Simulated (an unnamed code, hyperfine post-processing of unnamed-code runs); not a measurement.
# Reading the 7Li spectrum of LiMnPO4

Calculated values: DFT, r2SCAN, plane-wave PAW, default files (PAW set soft_2), collinear spin, scalar-relativistic (unnamed code), contact and point-dipole shifts scaled to 320 K with Θ = 0 K (a pure Curie law); spin-only moments, above the ordering temperature.

```
Mn P O Li
1.0
     6.40737    0.00000    0.00000
     0.00000    5.63696    0.00000
     0.00000    0.00000    8.47439
Mn P O Li
4 4 16 4
Cartesian
  1.6018 0.0000 1.5220
  4.8055 0.0000 6.9524
  1.6018 2.8185 5.7592
  4.8055 2.8185 2.7152
  4.8055 2.8185 5.4901
  4.8055 0.0000 1.2528
  1.6018 2.8185 2.9843
  1.6018 0.0000 7.2216
  6.0527 2.8185 6.3965
  6.0527 0.0000 2.1592
  3.5584 2.8185 6.3965
  3.5584 0.0000 2.1592
  2.8490 2.8185 2.0779
  2.8490 0.0000 6.3151
  0.3547 2.8185 2.0779
  0.3547 0.0000 6.3151
  1.6018 1.2386 8.1619
  1.6018 4.0571 3.9247
  4.8055 1.2386 0.3125
  4.8055 4.0571 4.5497
  1.6018 4.3983 8.1619
  1.6018 1.5798 3.9247
  4.8055 4.3983 0.3125
  4.8055 1.5798 4.5497
  0.0000 2.8185 0.0000
  0.0000 0.0000 4.2372
  3.2037 2.8185 0.0000
  3.2037 0.0000 4.2372
```

7Li MAS at 7.05 T (116.7 MHz), 60 kHz, 320 K; contact and dipolar shift alone, no orbital or quadrupolar part; lines under 1.5 % of the strongest are left out. Lines of the NMR spectrum (strongest = 100):

| position (ppm) | intensity |
| --- | --- |
| -1697.1 | 2.4 |
| -1182.8 | 13 |
| -668.5 | 49 |
| -154.2 | 100 |
| 360.1 | 47 |
| 874.4 | 13 |
| 1388.7 | 2.5 |

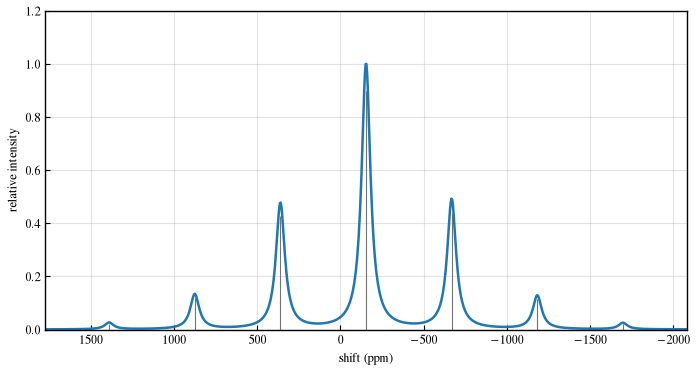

The NMR spectrum, broadened with Lorentzians of width 64 ppm; bars mark the lines.

**Question.** Which lines are isotropic ones rather than spinning sidebands, and which Li atoms give them?

Sidebands are spaced by 514 ppm (the spinning rate over the resonance of 116.7 MHz). An isotropic line need not be the tallest: it is the area-weighted centre of its own family of sidebands, and the one that stays put when the rate is changed. Isotropic shifts: -154 ppm for atom 25 and the 3 atoms equivalent to it (6 Mn through links of 98 to 106° (6)), reduced anisotropy 1065 ppm.

Run time: 58 s on 8 threads of Arm Neoverse V2, shared host (unnamed code, SCF and fields at the nuclei, r2SCAN, spin-polarised, LiMnPO4, 28 atoms, k-mesh 4×4×3, cutoff 500 eV).

[Logs are printed without paths, hosts, clocks, repeated set-up lines and the standing remarks that a program may print on its own settings, such as how far it seeks lower states.]

[Hosts, paths, dates, database ids (printed as entryN), source tags and the programs' standing remarks are cut or masked in the printed files.]
